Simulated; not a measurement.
## Geometry relaxation of BaTiO3 (part 1 of 4)

BaTiO3 (30 atoms in the cell), computed with DFT PBE, scalar-relativistic, plane waves, PAW, no spin polarisation.

The structure derives from a Materials Project entry. It belongs to a series of runs on one base structure; here: the perfect supercell shaken and relaxed. Figures and captions count atoms from 1; the log counts them from 0 in places.

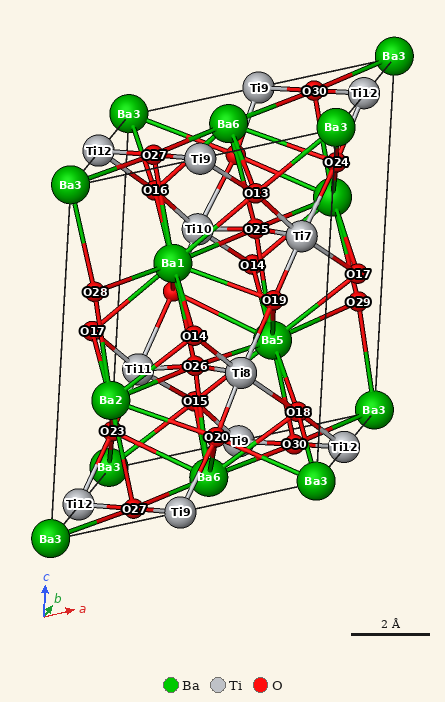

Figure 1. The structure as given in the input (ball-and-stick view of the cell of the calculation, seen slightly off an axis; atoms are numbered from 1 in the order of the input).

**Results in brief**

- outcome: converged
- space group (tolerance 0.01 Å): P1 (1) → Cm (8)
- electrons treated: 240
- free energy: −60957.7912 eV
- Fermi energy: 10.977 eV
- gap on the k-point mesh: 2.61 eV
- final volume: 401.70 Å³
- largest force (length of the vector) at the end: 0.003 eV/Å
- final cell: a = 7.055 Å, b = 7.055 Å, c = 9.148 Å, α = 74.73°, β = 74.73°, γ = 68.53°
- hardware: 8 threads of Arm Neoverse V2, 24 GiB of memory available, shared host
- wall time: 88 s (CPU time 11 min)
- peak memory: 1.4 GiB

**Input file**
```yaml
crystal:
  lattice:
    - [3.9725052574, 0.0, -5.830770831]
    - [-3.9725052574, 0.0, -5.830770831]
    - [0.0, 8.6713335263, -2.9153854155]
  atoms:
    - { symbol: Ba, position: [0.3369809786, 0.3347967273, 0.6604987447] }
    - { symbol: Ba, position: [0.163045237, 0.1737939003, 0.333679493] }
    - { symbol: Ba, position: [0.9979658805, 1.0062967228, 0.0036818686] }
    - { symbol: Ba, position: [0.8270938588, 0.8392564587, 0.6665735846] }
    - { symbol: Ba, position: [0.6649255155, 0.6652970443, 0.3233493782] }
    - { symbol: Ba, position: [0.4847789381, 0.5034753314, 0.997648672] }
    - { symbol: Ti, position: [0.8267954553, 0.3126120243, 0.6620113695] }
    - { symbol: Ti, position: [0.6576282252, 0.1550139414, 0.3348432982] }
    - { symbol: Ti, position: [0.4898263114, 0.9923148292, 0.0002460253] }
    - { symbol: Ti, position: [0.3223399998, 0.8281972796, 0.6597820996] }
    - { symbol: Ti, position: [0.1624180702, 0.6493540545, 0.3258025511] }
    - { symbol: Ti, position: [0.9971998319, 0.4895116779, 0.0031772499] }
    - { symbol: O, position: [0.6702377104, 0.1757674856, 0.8362726287] }
    - { symbol: O, position: [0.5029246734, -0.0009721355, 0.4965847154] }
    - { symbol: O, position: [0.3435323569, 0.8483615899, 0.1656975065] }
    - { symbol: O, position: [0.1810760103, 0.6784643414, 0.822669026] }
    - { symbol: O, position: [0.0086060068, 0.5055418962, 0.4880614146] }
    - { symbol: O, position: [0.844228542, 0.3405804087, 0.1571510087] }
    - { symbol: O, position: [0.7463195286, 0.2506431943, 0.5063613282] }
    - { symbol: O, position: [0.5889165461, 0.0965823224, 0.176004794] }
    - { symbol: O, position: [0.4317368654, 0.9233195984, 0.8332535454] }
    - { symbol: O, position: [0.2579864578, 0.7501041521, 0.5103974141] }
    - { symbol: O, position: [0.0899186287, 0.5893038431, 0.1749077932] }
    - { symbol: O, position: [0.9196912529, 0.4277528031, 0.8328158242] }
    - { symbol: O, position: [0.5912638037, 0.5934321367, 0.6650527276] }
    - { symbol: O, position: [0.4244022538, 0.4265547569, 0.338062763] }
    - { symbol: O, position: [0.2534751469, 0.2690597042, 0.9940470877] }
    - { symbol: O, position: [0.0959560341, 0.0876806584, 0.6686957868] }
    - { symbol: O, position: [0.9313330743, 0.9200751345, 0.3382636214] }
    - { symbol: O, position: [0.7516310005, 0.7552185995, 0.9970000563] }
basis:
  ecutwfc: 420
  xc_grid: 2
kpoints:
  mp_grid: { grid: [2, 2, 2], shift: [0.5, 0.5, 0.5] }
hamiltonian:
  xc: pbe
scf:
  occupations: { method: gaussian, width: 0.02 }
output:
  forces: true
  stress: false
  eigenvalues: true
relax:
  adjacent_minimum: "off"
  f_tol: 0.03
  max_steps: 25
```

Command:
```bash
dft run input.yaml --threads 8 --pin off --max-ram 16384MiB --backend cpu --events-out ev --progress --plain --runs-dir out
```

**Output**
```
Engine: dft, aarch64-unknown-linux-gnu
Pseudopotentials: kind: paw
Pseudopotential: Ba, paw, valence charge 10, recommended cutoff 420 eV (normal), Ba.paw
Pseudopotential: Ti, paw, valence charge 12, recommended cutoff 420 eV (normal), Ti.paw
Pseudopotential: O, paw, valence charge 6, recommended cutoff 420 eV (normal), O.paw
Functional definition: PBE
  parameter kappa = 0.804
  parameter beta = 0.06672455060314922
  exchange = pbe_x(kappa = kappa, mu = beta*pi^2/3)
  correlation = pbe_c(beta = beta)
Crystal: 30 atoms, lattice volume = 401.704 Å³
Basis set: ecut = 420 eV, 7865 PW (Γ), exchange–correlation on 96×96×128 points (8 copies of the dense FFT grid, shifted against one another)
Bands: 150, of which v1, the nominal top of the filled ones, is band 120 counted from 1 (119 counted from 0)
Symmetry: 1 space group operations
Space group: P1 (ITA 1), of the structure as read, at distance tolerance 7.4e-5 Å
k-points: 4 of 8 (time reversal used)
Non-local potential: Ba, projectors of the file, l = 0: 3, l = 1: 2, l = 2: 2, l = 3: 2
Non-local potential: Ti, projectors of the file, l = 0: 3, l = 1: 2, l = 2: 3, l = 3: 1
Non-local potential: O, projectors of the file, l = 0: 2, l = 1: 2, l = 2: 1
PAW form: soft (Blöchl's): semilocal exchange-correlation on the pseudo side does not see the compensation charge
PAW one-centre angular grid: Ba, 194 points (default); XC on 64 Gauss nodes
PAW one-centre angular grid: Ti, 590 points (default); XC on 64 Gauss nodes
PAW one-centre angular grid: O, 110 points (default); XC on 64 Gauss nodes
Initial density: superposition of atomic densities (neutral atoms: chi_scale 0, normalization atom), corrected by the library's trained network
Initial wavefunctions: pseudopotential atomic-orbital guess
Functional: x = pbe(κ = 0.804, μ = 0.2195149727645171), c = pbe(β = 0.06672455060314922)
SCF iter   1: F=—  HF=-60956.908472 eV  |F-HF|=—  |Δ(HF+E_count)|=         —  Δρ=1.72e-3  dr2=1.02e-2  ethr=1.77e-3  ⟨swp⟩=6.0  Hψ=2480  notcnv=0  defer=11
preconditioner: auto → Resta (q_TF=auto, 2.504 Å⁻¹)  ε∞=5.7  [insulator: Δε(μ)=2.215 eV  Ē_g=11.841 eV  σ=0.020 eV  W_gap=1.00  n_scr=102 (ndim 8)  ℏωp=25.7 eV  f_vac=0.000  D(μ)=0.00/eV (n_scr^D=0)  ε∞_Penn≈5.7]
SCF iter   2: F=—  HF=-60956.907293 eV  |F-HF|=—  |Δ(HF+E_count)|=   1.18e-3  Δρ=7.82e-4  dr2=1.81e-3  ethr=4.25e-6  ⟨swp⟩=2.0  Hψ=1183  notcnv=0  defer=62
SCF iter   3: F=—  HF=-60956.908437 eV  |F-HF|=—  |Δ(HF+E_count)|=   1.14e-3  Δρ=1.73e-4  dr2=1.72e-4  ethr=7.56e-7  ⟨swp⟩=2.0  Hψ=714  notcnv=0  defer=62
iter 4 did not close the SCF: its close was put off for the readings that it lacked (scf_convergence_deferred on its scf_iter line)
SCF iter   4: F=-60956.908457 eV  HF=-60956.908458 eV  |F-HF|=7.25e-7  |Δ(HF+E_count)|=   2.12e-5  Δρ=4.38e-5  dr2=7.84e-6  ethr=7.15e-8  ⟨swp⟩=2.0  Hψ=851  notcnv=0  defer=62
iter 5 did not close the SCF: its close was put off for the readings that it lacked (scf_convergence_deferred on its scf_iter line)
SCF iter   5: F=-60956.908460 eV  HF=-60956.908460 eV  |F-HF|=6.48e-8  |Δ(HF+E_count)|=   1.97e-6  Δρ=1.08e-5  dr2=3.86e-7  ethr=3.27e-9  ⟨swp⟩=2.0  Hψ=935  notcnv=0  defer=62
SCF iter   6: F=-60956.908460 eV  HF=-60956.908460 eV  |F-HF|=6.05e-9  |Δ(HF+E_count)|=   7.32e-8  Δρ=3.48e-6  dr2=4.96e-8  ethr=1.61e-10  ⟨swp⟩=9.0  Hψ=2789  notcnv=0
SCF 1 converged in 6 iterations: F = -60956.908460 eV  dr2 = 4.96e-8
  greatest PAW one-centre occupation: 0.999 electrons in one spin orbital (limit 2), on the Ti atom at site 9 (counted from 0), in its partial waves of l = 0
relax step   1: F+E_penalty+E_count = -60956.90845977 eV  Δ(F+E_penalty+E_count) = +0.000e0 eV  max|allowed force component| = 2.178e0 eV/Å  Δτ_max = 0.0000 Å  (6 SCF iters, dr2 threshold 2.25e-5 eV, accepted)
Initial density: handed on by an earlier stage of this run
Initial wavefunctions: those handed on with the density
iter 1 solved again at ethr=7.25e-4 eV; its pass at ethr=3.10e-3 eV (dr2=1.74e0 eV) is discarded
SCF iter   1: F=—  HF=-60957.865699 eV  |F-HF|=—  |Δ(HF+E_count)|=         —  Δρ=1.44e-2  dr2=1.78e0  ethr=7.25e-4  ⟨swp⟩=1.0  Hψ=2172  notcnv=0  defer=57
preconditioner: auto → Resta (q_TF=auto, 2.504 Å⁻¹)  ε∞=5.7  [insulator: Δε(μ)=2.306 eV  Ē_g=11.897 eV  σ=0.020 eV  W_gap=1.00  n_scr=102 (ndim 8)  ℏωp=25.7 eV  f_vac=0.000  D(μ)=0.00/eV (n_scr^D=0)  ε∞_Penn≈5.7]
SCF iter   2: F=—  HF=-60957.583593 eV  |F-HF|=—  |Δ(HF+E_count)|=   2.82e-1  Δρ=6.00e-3  dr2=4.51e-1  ethr=7.25e-4  ⟨swp⟩=2.0  Hψ=622  notcnv=0  defer=57
SCF iter   3: F=—  HF=-60957.483543 eV  |F-HF|=—  |Δ(HF+E_count)|=   1.00e-1  Δρ=1.31e-3  dr2=1.60e-2  ethr=1.88e-4  ⟨swp⟩=2.5  Hψ=1006  notcnv=0  defer=95
SCF iter   4: F=—  HF=-60957.481646 eV  |F-HF|=—  |Δ(HF+E_count)|=   1.90e-3  Δρ=4.74e-4  dr2=1.18e-3  ethr=6.66e-6  ⟨swp⟩=2.0  Hψ=761  notcnv=0  defer=95
SCF iter   5: F=—  HF=-60957.481776 eV  |F-HF|=—  |Δ(HF+E_count)|=   1.30e-4  Δρ=1.11e-4  dr2=4.70e-5  ethr=4.90e-7  ⟨swp⟩=2.0  Hψ=1031  notcnv=0  defer=95
SCF iter   6: F=-60957.481808 eV  HF=-60957.481810 eV  |F-HF|=2.85e-6  |Δ(HF+E_count)|=   3.41e-5  Δρ=5.39e-5  dr2=8.33e-6  ethr=1.96e-8  ⟨swp⟩=11.5  Hψ=2623  notcnv=0
SCF 2 converged in 6 iterations: F = -60957.481808 eV  dr2 = 8.33e-6
[... from here on the iterations of each SCF are left out, up to the last one ...]
relax step   2: F+E_penalty+E_count = -60957.48180755 eV  Δ(F+E_penalty+E_count) = -5.733e-1 eV  max|allowed force component| = 9.204e-1 eV/Å  Δτ_max = 0.1950 Å  (6 SCF iters, dr2 threshold 1.00e-4 eV, accepted)
preconditioner: auto → Resta (q_TF=auto, 2.504 Å⁻¹)  ε∞=5.6  [insulator: Δε(μ)=2.530 eV  Ē_g=11.961 eV  σ=0.020 eV  W_gap=1.00  n_scr=102 (ndim 8)  ℏωp=25.7 eV  f_vac=0.000  D(μ)=0.00/eV (n_scr^D=0)  ε∞_Penn≈5.6]
SCF 3 converged in 6 iterations: F = -60957.786958 eV  dr2 = 5.77e-6
relax step   3: F+E_penalty+E_count = -60957.78695797 eV  Δ(F+E_penalty+E_count) = -3.052e-1 eV  max|allowed force component| = 1.287e-1 eV/Å  Δτ_max = 0.1534 Å  (6 SCF iters, dr2 threshold 5.29e-5 eV, accepted)
preconditioner: auto → Resta (q_TF=auto, 2.504 Å⁻¹)  ε∞=5.6  [insulator: Δε(μ)=2.618 eV  Ē_g=11.999 eV  σ=0.020 eV  W_gap=1.00  n_scr=102 (ndim 8)  ℏωp=25.7 eV  f_vac=0.000  D(μ)=0.00/eV (n_scr^D=0)  ε∞_Penn≈5.6]
SCF 4 converged in 6 iterations: F = -60957.791179 eV  dr2 = 2.75e-8
relax step   4: F+E_penalty+E_count = -60957.79117922 eV  Δ(F+E_penalty+E_count) = -4.221e-3 eV  max|allowed force component| = 5.941e-3 eV/Å  Δτ_max = 0.0169 Å  (6 SCF iters, dr2 threshold 1.04e-6 eV, accepted)
preconditioner: auto → Resta (q_TF=auto, 2.504 Å⁻¹)  ε∞=5.6  [insulator: Δε(μ)=2.603 eV  Ē_g=11.985 eV  σ=0.020 eV  W_gap=1.00  n_scr=102 (ndim 8)  ℏωp=25.7 eV  f_vac=0.000  D(μ)=0.00/eV (n_scr^D=0)  ε∞_Penn≈5.6]
SCF 5 converged in 7 iterations: F = -60957.791179 eV  dr2 = 3.67e-13
relax step   5: F+E_penalty+E_count = -60957.79117923 eV  Δ(F+E_penalty+E_count) = -1.267e-8 eV  max|allowed force component| = 5.950e-3 eV/Å  Δτ_max = 0.0000 Å  (7 SCF iters, accepted)
preconditioner: auto → Resta (q_TF=auto, 2.504 Å⁻¹)  ε∞=5.6  [insulator: Δε(μ)=2.604 eV  Ē_g=11.985 eV  σ=0.020 eV  W_gap=1.00  n_scr=102 (ndim 8)  ℏωp=25.7 eV  f_vac=0.000  D(μ)=0.00/eV (n_scr^D=0)  ε∞_Penn≈5.6]
SCF 6 converged in 6 iterations: F = -60957.791193 eV  dr2 = 2.01e-11
relax step   6: F+E_penalty+E_count = -60957.79119253 eV  Δ(F+E_penalty+E_count) = -1.330e-5 eV  max|allowed force component| = 2.825e-3 eV/Å  Δτ_max = 0.0004 Å  (6 SCF iters, accepted)
preconditioner: auto → Resta (q_TF=auto, 2.504 Å⁻¹)  ε∞=5.6  [insulator: Δε(μ)=2.604 eV  Ē_g=11.986 eV  σ=0.020 eV  W_gap=1.00  n_scr=102 (ndim 8)  ℏωp=25.7 eV  f_vac=0.000  D(μ)=0.00/eV (n_scr^D=0)  ε∞_Penn≈5.6]
SCF 7 converged in 6 iterations: F = -60957.791198 eV  dr2 = 1.33e-11
relax step   7: F+E_penalty+E_count = -60957.79119783 eV  Δ(F+E_penalty+E_count) = -5.300e-6 eV  max|allowed force component| = 2.854e-3 eV/Å  Δτ_max = 0.0004 Å  (6 SCF iters, accepted)
preconditioner: auto → Resta (q_TF=auto, 2.504 Å⁻¹)  ε∞=5.6  [insulator: Δε(μ)=2.605 eV  Ē_g=11.986 eV  σ=0.020 eV  W_gap=1.00  n_scr=102 (ndim 8)  ℏωp=25.7 eV  f_vac=0.000  D(μ)=0.00/eV (n_scr^D=0)  ε∞_Penn≈5.6]
SCF 8 converged in 6 iterations: F = -60957.791199 eV  dr2 = 8.30e-12
relax step   8: F+E_penalty+E_count = -60957.79119943 eV  Δ(F+E_penalty+E_count) = -1.602e-6 eV  max|allowed force component| = 2.387e-3 eV/Å  Δτ_max = 0.0003 Å  (6 SCF iters, accepted)
SCF 9 converged in 6 iterations: F = -60957.791202 eV  dr2 = 1.49e-11
relax step   9: F+E_penalty+E_count = -60957.79120187 eV  Δ(F+E_penalty+E_count) = -2.439e-6 eV  max|allowed force component| = 2.295e-3 eV/Å  Δτ_max = 0.0005 Å  (6 SCF iters, accepted)
SCF 10 converged in 6 iterations: F = -60957.791206 eV  dr2 = 3.77e-11
relax step  10: F+E_penalty+E_count = -60957.79120570 eV  Δ(F+E_penalty+E_count) = -3.833e-6 eV  max|allowed force component| = 1.867e-3 eV/Å  Δτ_max = 0.0009 Å  (6 SCF iters, accepted)
preconditioner: auto → Resta (q_TF=auto, 2.504 Å⁻¹)  ε∞=5.6  [insulator: Δε(μ)=2.606 eV  Ē_g=11.986 eV  σ=0.020 eV  W_gap=1.00  n_scr=102 (ndim 8)  ℏωp=25.7 eV  f_vac=0.000  D(μ)=0.00/eV (n_scr^D=0)  ε∞_Penn≈5.6]
SCF 11 converged in 6 iterations: F = -60957.791209 eV  dr2 = 3.50e-11
relax step  11: F+E_penalty+E_count = -60957.79120919 eV  Δ(F+E_penalty+E_count) = -3.486e-6 eV  max|allowed force component| = 2.818e-3 eV/Å  Δτ_max = 0.0012 Å  (6 SCF iters, accepted)
SCF 12 converged in 6 iterations: F = -60957.791212 eV  dr2 = 1.35e-11
relax step  12: F+E_penalty+E_count = -60957.79121182 eV  Δ(F+E_penalty+E_count) = -2.627e-6 eV  max|allowed force component| = 2.307e-3 eV/Å  Δτ_max = 0.0007 Å  (6 SCF iters, accepted)
preconditioner: auto → Resta (q_TF=auto, 2.504 Å⁻¹)  ε∞=5.6  [insulator: Δε(μ)=2.607 eV  Ē_g=11.986 eV  σ=0.020 eV  W_gap=1.00  n_scr=102 (ndim 8)  ℏωp=25.7 eV  f_vac=0.000  D(μ)=0.00/eV (n_scr^D=0)  ε∞_Penn≈5.6]
SCF 13 converged in 6 iterations: F = -60957.791214 eV  dr2 = 1.14e-11
relax step  13: F+E_penalty+E_count = -60957.79121387 eV  Δ(F+E_penalty+E_count) = -2.052e-6 eV  max|allowed force component| = 1.905e-3 eV/Å  Δτ_max = 0.0003 Å  (6 SCF iters, accepted)
SCF 14 converged in 6 iterations: F = -60957.791216 eV  dr2 = 1.66e-11
relax step  14: F+E_penalty+E_count = -60957.79121591 eV  Δ(F+E_penalty+E_count) = -2.041e-6 eV  max|allowed force component| = 2.236e-3 eV/Å  Δτ_max = 0.0003 Å  (6 SCF iters, accepted)
preconditioner: auto → Resta (q_TF=auto, 2.504 Å⁻¹)  ε∞=5.6  [insulator: Δε(μ)=2.607 eV  Ē_g=11.987 eV  σ=0.020 eV  W_gap=1.00  n_scr=102 (ndim 8)  ℏωp=25.7 eV  f_vac=0.000  D(μ)=0.00/eV (n_scr^D=0)  ε∞_Penn≈5.6]
SCF 15 converged in 6 iterations: F = -60957.791219 eV  dr2 = 1.73e-11
relax step  15: F+E_penalty+E_count = -60957.79121896 eV  Δ(F+E_penalty+E_count) = -3.048e-6 eV  max|allowed force component| = 2.782e-3 eV/Å  Δτ_max = 0.0006 Å  (6 SCF iters, accepted)
SCF iter   1: F=—  HF=-60957.790423 eV  |F-HF|=—  |Δ(HF+E_count)|=         —  Δρ=9.41e-5  dr2=2.72e-5  ethr=1.14e-7  ⟨swp⟩=2.0  Hψ=1132  notcnv=0  defer=14
SCF iter   2: F=—  HF=-60957.791227 eV  |F-HF|=—  |Δ(HF+E_count)|=   8.04e-4  Δρ=5.06e-5  dr2=8.54e-6  ethr=1.13e-8  ⟨swp⟩=2.0  Hψ=947  notcnv=0  defer=14
iter 3 did not close the SCF: its close was put off for the readings that it lacked (scf_convergence_deferred on its scf_iter line)
SCF iter   3: F=-60957.791224 eV  HF=-60957.791224 eV  |F-HF|=1.00e-8  |Δ(HF+E_count)|=   2.49e-6  Δρ=5.96e-6  dr2=8.91e-8  ethr=3.56e-9  ⟨swp⟩=2.0  Hψ=901  notcnv=0  defer=14
iter 4 did not close the SCF: its close was put off for the readings that it lacked (scf_convergence_deferred on its scf_iter line)
SCF iter   4: F=-60957.791224 eV  HF=-60957.791224 eV  |F-HF|=1.02e-10  |Δ(HF+E_count)|=   2.00e-8  Δρ=1.45e-6  dr2=6.43e-9  ethr=3.71e-11  ⟨swp⟩=2.0  Hψ=980  notcnv=0  defer=14
iter 5 did not close the SCF: its close was put off for the readings that it lacked (scf_convergence_deferred on its scf_iter line)
SCF iter   5: F=-60957.791224 eV  HF=-60957.791224 eV  |F-HF|=1.02e-10  |Δ(HF+E_count)|=   1.54e-9  Δρ=3.93e-7  dr2=4.90e-10  ethr=2.68e-12  ⟨swp⟩=2.0  Hψ=974  notcnv=0  defer=14
SCF iter   6: F=-60957.791224 eV  HF=-60957.791224 eV  |F-HF|=7.28e-12  |Δ(HF+E_count)|=  2.69e-10  Δρ=1.09e-7  dr2=3.93e-11  ethr=1.00e-12  ⟨swp⟩=6.2  Hψ=1901  notcnv=0
SCF 16 converged in 6 iterations: F = -60957.791224 eV  dr2 = 3.93e-11
relax step  16: F+E_penalty+E_count = -60957.79122443 eV  Δ(F+E_penalty+E_count) = -5.469e-6 eV  max|allowed force component| = 2.816e-3 eV/Å  Δτ_max = 0.0010 Å  (6 SCF iters, accepted)
```

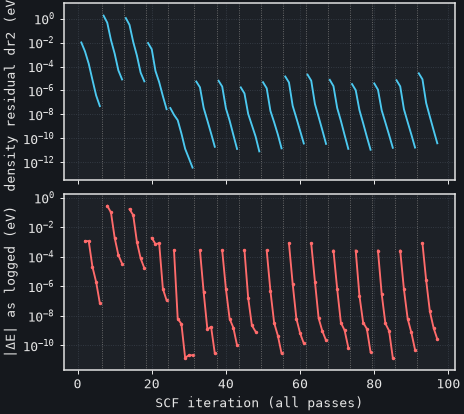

Figure 2. Convergence of the self-consistent field: density residual dr2 and size of the energy change against the SCF iteration. The dotted lines part the SCF passes of the relaxation: geometry steps, rejected trials and re-solves on a re-selected basis. The 16 passes take 6 to 7 iterations each, 97 in all.

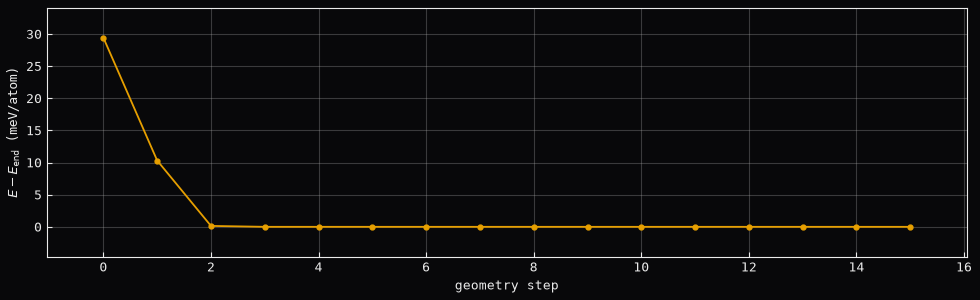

Figure 3. Progress of the relaxation, step by step (the first geometry is step 0 here and step 1 in the log).
